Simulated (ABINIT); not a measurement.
Two runs on SnS2 (P6_3mc).

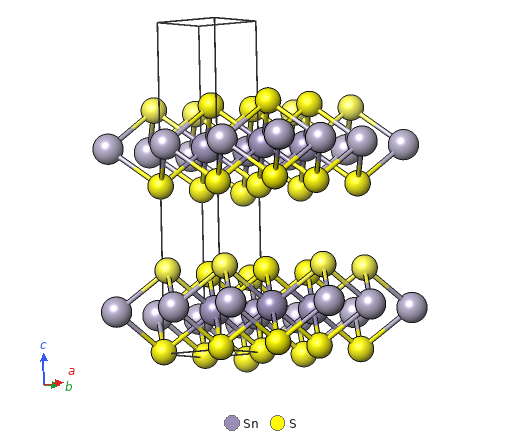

The structure (tin purple, sulfur yellow). 2×2×1 cells are drawn. Some periodic images of atoms are drawn too.

```
Sn S
1.0
     3.67585    0.00000    0.00000
    -1.83792    3.18338    0.00000
     0.00000    0.00000   12.33895
Sn S
2 4
Direct
  0.33333 0.66667 0.62500
  0.66667 0.33333 0.12500
  0.66667 0.33333 0.74340
  0.33333 0.66667 0.24340
  0.00000 0.00000 0.00659
  0.00000 0.00000 0.50659
```

The cell and positions are those that the Materials Project relaxed with its own functionals (PBE, PBE+U or r2SCAN), kept fixed. This is not the form that SnS2 usually takes at ambient conditions.

The first (ABINIT, G0W0 on LDA, norm-conserving files, 3×3×1 mesh, 232 bands, screening to 106.1 eV, Godby-Needs plasmon pole) moved the gap on the mesh from 1.80 eV to 2.94 eV.

**Question.** What gap does the second give (ABINIT, evGW on LDA, norm-conserving files, 3×3×1 mesh, 232 bands, screening to 106.1 eV, Godby-Needs plasmon pole, carried to self-consistency)?

3.28 eV, that is +0.34 eV from the first. Updating W too weakens the screening and widens the gap further.

A denser mesh or path gives a starting gap of 1.23 eV: the GW mesh misses a band edge, so its gaps are not the fundamental one.

The 3×3×1 mesh is coarse for this cell, which bears on the long-range parts of exchange and screening.

Measured cost of this study's runs, whether or not they are used above (ABINIT, LDA, SnS2, 6 atoms, cutoff 38 Ha), on shared hosts:

| run | k-mesh | bands | screening cutoff | frequencies | hardware | runs | wall time |
| --- | --- | --- | --- | --- | --- | --- | --- |
| SCF | 6×6×2 | – | – | – | 4 MPI ranks of Arm Neoverse V1 | 1 | 79 s |
| states at fixed density | 3×3×1 | 254 | – | – | 3 MPI ranks of Arm Neoverse V1 | 1 | 2.5 min |
| screening | 3×3×1 | 232 | 3.9 Ha | plasmon pole | 4 MPI ranks of Arm Neoverse V1 | 1 | 78 s |
| G0W0 self-energy | 3×3×1 | 232 | 3.9 Ha | plasmon pole | 4 MPI ranks of Arm Neoverse V1 | 1 | 20 s |
| screening, one cycle | 3×3×1 | 232 | 3.9 Ha | plasmon pole | 4 MPI ranks of Arm Neoverse V1 | 4 | 26 to 58 s each |
| evGW self-energy, one cycle | 3×3×1 | 232 | 3.9 Ha | plasmon pole | 4 MPI ranks of Arm Neoverse V1 | 2 | 96 s each |

Each time is that of one step. Some steps read the files of earlier runs, which need not all be listed here.

[Paths, hosts, dates, memory and timing lines, banners, echoed tables and standing remarks are left out of the program output.]

[Logs are printed without paths, hosts, clocks, repeated set-up lines and the standing remarks that a program may print on its own settings, such as how far it seeks lower states.]

[Runs of the session that timed out or met a known fault of the program may be left out.]

[Hosts, paths, dates, database ids (printed as entryN), source tags and the programs' standing remarks are cut or masked in the printed files.]

[G0W0 gaps are taken among the corrected bands and points alone; a level outside them can change the order at an edge.]

[Where the unnamed code stands beside ABINIT at settings called matched, ABINIT's density can come from a denser mesh and the files from another edition; pairs whose starting gaps differed by over 0.03 eV were left out, so agreement reads better than it is.]
